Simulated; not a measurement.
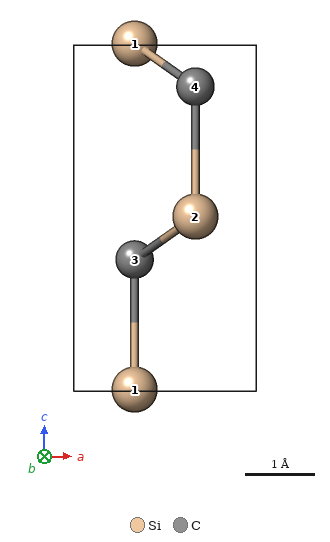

Fig. 1: The structure as given in the input (ball-and-stick view of the cell of the calculation, along the b axis; atoms are numbered from 1 in the order of the input). Near neighbours in the crystal (not all of them lie inside the picture): Si has 4 C at 1.88 to 1.90 Å; C has 4 Si at 1.88 to 1.90 Å.

**Single-point calculation, with input and output: SiC**

The run: single-point calculation of SiC (P6₃mc, 4 atoms in the cell). Method and program: DFT, RPBE, plane waves, PAW, no spin polarisation.

The structure derives from an entry of the Crystallography Open Database. Figures and captions count atoms from 1; the log counts them from 0 in places.

The input
```yaml
crystal:
  lattice:
    - [3.0751950084, 0.0, 0.0]
    - [-1.5375975042, 2.6631969989, 0.0]
    - [0.0, 0.0, 5.0481668537]
  atoms:
    - { symbol: Si, position: [0.3333333333, 0.6666666667, 0.004602883] }
    - { symbol: Si, position: [0.6666666667, 0.3333333333, 0.504602883] }
    - { symbol: C, position: [0.3333333333, 0.6666666667, 0.380397117] }
    - { symbol: C, position: [0.6666666667, 0.3333333333, 0.880397117] }
  symmetry: { detect: false }
basis:
  ecutwfc: 500
kpoints:
  mp_grid: { grid: [12, 12, 6] }
hamiltonian:
  xc: rpbe
scf:
  occupations: { method: gaussian, width: 0.02 }
output:
  forces: true
  eigenvalues: true
  stress: true
```

Launched with:
```bash
dft run input.yaml --threads 1 --pin off --max-ram 2560MiB --backend cpu --events-out ev --progress --plain --runs-dir out
```

What the program printed
```
Engine: dft, aarch64-unknown-linux-gnu
Pseudopotentials: kind: paw
Pseudopotential: Si, paw, valence charge 4, recommended cutoff 420 eV (normal), Si.paw
Pseudopotential: C, paw, valence charge 4, recommended cutoff 420 eV (normal), C.paw
Functional definition: RPBE
  parameter kappa = 0.804
  parameter beta = 0.06672455060314922
  exchange = rpbe_x(kappa = kappa, mu = beta*pi^2/3)
  correlation = pbe_c(beta = beta)
Crystal: 4 atoms, lattice volume = 41.344 Å³
Basis set: ecut = 500 eV, 1099 PW (Γ), exchange–correlation on 48×48×80 points (8 copies of the dense FFT grid, shifted against one another)
Bands: 12, of which v1, the nominal top of the filled ones, is band 8 counted from 1 (7 counted from 0)
Symmetry: 1 space group operations
k-points: 436 of 864 (time reversal used)
Non-local potential: Si, projectors of the file, l = 0: 2, l = 1: 2, l = 2: 2
Non-local potential: C, projectors of the file, l = 0: 2, l = 1: 2, l = 2: 1
PAW form: soft (Blöchl's): semilocal exchange-correlation on the pseudo side does not see the compensation charge
PAW frozen core: Si, regenerated for the run's functional, and the local potential with it (the file was generated under x = pbe(κ = 0.804, μ = 0.2195149727645171), c = pbe(β = 0.06672455060314922))
PAW frozen core: C, regenerated for the run's functional, and the local potential with it (the file was generated under x = pbe(κ = 0.804, μ = 0.2195149727645171), c = pbe(β = 0.06672455060314922))
PAW one-centre angular grid: Si, 110 points (default); XC on 64 Gauss nodes
PAW one-centre angular grid: C, 110 points (default); XC on 64 Gauss nodes
Initial density: superposition of atomic densities (neutral atoms: chi_scale 0, normalization atom), corrected by the library's trained network
Initial wavefunctions: pseudopotential atomic-orbital guess
Functional: x = rpbe, c = pbe(β = 0.06672455060314922)
SCF iter   1: F=—  HF=-1782.931712 eV  |F-HF|=—  |Δ(HF+E_count)|=         —  Δρ=3.44e-3  dr2=3.28e-3  ethr=1.77e-3  ⟨swp⟩=5.9  Hψ=36550  notcnv=0
preconditioner: auto → none  [insulator: Δε(μ)=2.290 eV  Ē_g=11.965 eV  σ=0.020 eV  W_gap=1.00  n_scr=2 (ndim 8)  ℏωp=23.1 eV  f_vac=0.000  D(μ)=0.00/eV (n_scr^D=0)  ε∞_Penn≈4.7]
SCF iter   2: F=—  HF=-1782.931203 eV  |F-HF|=—  |Δ(HF+E_count)|=   5.09e-4  Δρ=1.20e-3  dr2=3.76e-4  ethr=2.05e-5  ⟨swp⟩=2.4  Hψ=13930  notcnv=0
SCF iter   3: F=—  HF=-1782.931166 eV  |F-HF|=—  |Δ(HF+E_count)|=   3.66e-5  Δρ=5.17e-4  dr2=4.87e-5  ethr=2.35e-6  ⟨swp⟩=2.8  Hψ=9502  notcnv=0
SCF iter   4: F=—  HF=-1782.931196 eV  |F-HF|=—  |Δ(HF+E_count)|=   3.03e-5  Δρ=7.65e-5  dr2=1.03e-6  ethr=3.04e-7  ⟨swp⟩=2.3  Hψ=8803  notcnv=0
iter 5 did not close the SCF: its close was put off for the readings that it lacked (scf_convergence_deferred on its scf_iter line)
SCF iter   5: F=-1782.931198 eV  HF=-1782.931198 eV  |F-HF|=1.71e-8  |Δ(HF+E_count)|=   1.84e-6  Δρ=9.26e-6  dr2=2.43e-8  ethr=6.41e-9  ⟨swp⟩=2.0  Hψ=8584  notcnv=0
SCF iter   6: F=-1782.931198 eV  HF=-1782.931198 eV  |F-HF|=6.61e-10  |Δ(HF+E_count)|=   2.66e-8  Δρ=1.62e-6  dr2=7.30e-10  ethr=1.52e-10  ⟨swp⟩=2.0  Hψ=19160  notcnv=0
SCF 1 converged in 6 iterations: F = -1782.931198 eV  dr2 = 7.30e-10
  greatest PAW one-centre occupation: 0.649 electrons in one spin orbital (limit 2), on the C atom at site 3 (counted from 0), in its partial waves of l = 0
SCF converged after 6 iterations
Free energy (F): -1782.931198 eV
Harris-Foulkes:  -1782.931198 eV  (|F-HF|=6.61e-10)
Internal energy: -1782.931198 eV  (E = F + TS)
E sigma→0 (E₀):  -1782.931198 eV
Fermi energy:    10.901751 eV
--- Per-component energies (eV) ---
  E_band       = 59.095483
  E_kinetic    = 271.452910
  E_local      = -208.143034  (includes V_loc(G=0)·N_el)
  E_nonlocal   = 101.448428
  E_hartree    = 65.050815
  E_xc         = -211.448231
  E_vxc        = -218.773017  (∫ρ·V_xc dr)
  E_paw        = -1232.285912  (= ΣΔE_a)
  E_vpaw       = -16.991252  (= ΣTr[D̂ρ^β])
  E_aug_tail   = 0.000016  (compensation charges beyond the density's cutoff)
  E_ewald      = -568.928595
  E_core_change = -0.077595  (= ΣΔE_core)
  E_smearing   = -0.000000  (= −TS)
  E_closure    = -0.000000  (closes the sum)
  Σ components = -1782.931198   (vs F -1782.931198, Δ=0.00e0)
--- Forces (eV/Å), atoms counted from 1 ---
  atom   1  Si     0.00000003    -0.00000036     0.00197808
  atom   2  Si     0.00000002     0.00000039     0.00198256
  atom   3  C     -0.00000004    -0.00000090    -0.00199014
  atom   4  C     -0.00000007     0.00000080    -0.00198626
  max |Σ_I F_I| component: 1.57e-5 eV/Å
--- Stress (GPa, compression-positive) ---
        6.906118       0.000000       0.000000
        0.000000       6.906123       0.000000
        0.000000       0.000000       6.568985
  P = ⅓ Tr σ = 6.7937 GPa (67.937 kbar)
--- Band table (eV; the first three rows and the last of 436) ---
  k-point 0: bands = ["-5.8622", "-2.3120", "1.0456", "8.4255", "8.4255", "9.6305", "9.7427", "9.7427", "14.5866", "15.9566", "16.4550", "16.4550"]
  k-point 1: bands = ["-5.7266", "-2.8487", "1.8027", "8.5015", "8.5015", "8.8909", "9.6399", "9.6399", "14.7128", "16.4990", "16.4990", "16.5060"]
  k-point 2: bands = ["-5.3238", "-3.8012", "3.4023", "7.2277", "8.7166", "8.7166", "9.3713", "9.3713", "15.0853", "16.4317", "16.6990", "16.6990"]
  k-point 435: bands = ["-1.6930", "-1.6930", "1.4849", "1.4849", "7.2958", "7.2959", "7.4082", "7.4082", "13.0582", "13.0582", "15.0484", "15.0484"]
```

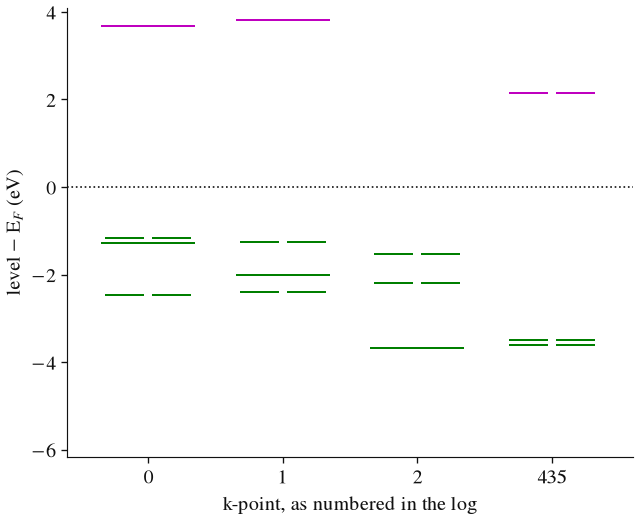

Fig. 2: Kohn–Sham levels near the Fermi level (dotted) at the few k-points that the log prints; levels within 0.02 eV of each other stand side by side. Among these points the highest filled and lowest empty levels are 3.32 eV apart; the gap on the full mesh, 2.32 eV, has an edge at a point that isn't printed.

Results in brief

| quantity | value |
| --- | --- |
| outcome | converged |
| space group (tolerance 0.01 Å) | P6₃mc (186) |
| electrons treated | 16 |
| free energy | −1782.9312 eV |
| Fermi energy | 10.902 eV |
| gap on the k-point mesh | 2.32 eV |
| pressure | 6.79 GPa |
| largest force (length of the vector) | 0.002 eV/Å |
| hardware | 1 thread of Arm Neoverse V1, 24 GiB of memory available, shared host |
| wall time | 26 s |
| peak memory | 0.58 GiB |

Settings chosen away from the usual ones: hamiltonian.xc set to rpbe (from r2scan); crystal.symmetry set to {"detect": false}. The cell is under a pressure of 6.8 GPa at this level, so it is not at its equilibrium volume.
